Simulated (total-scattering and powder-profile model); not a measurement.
# NiO: G(r) from the crystal structure

NiO (space group Fm3̄m, No. 225), a = 4.172 Å. G(r) = 4πr(ρ(r) − ρ₀) was simulated for neutrons from the atoms' positions and thermal motion, cut at Q = 40 Å⁻¹ as a measurement would be.

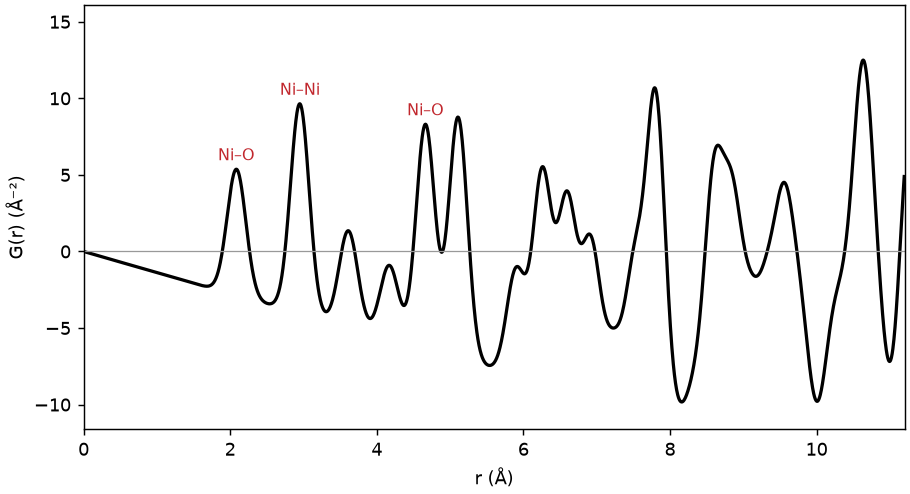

Ni–O pairs make the first peak, at 2.08 Å. In the structure Ni has six O neighbours at 2.09 Å. Next come Ni–Ni pairs at 2.95 Å and O–O pairs at 2.95 Å. Below the first distance there are no pairs, so G(r) falls along −4πρ₀r, here with ρ₀ = 0.110 atoms/Å³.

| pair | distance (Å) | neighbours per first atom |
| --- | --- | --- |
| Ni–O | 2.09 | 6 |
| Ni–Ni | 2.95 | 12 |
| O–O | 2.95 | 12 |
| Ni–O | 3.61 | 8 |
| Ni–Ni | 4.17 | 6 |
| O–O | 4.17 | 6 |
| Ni–O | 4.66 | 24 |
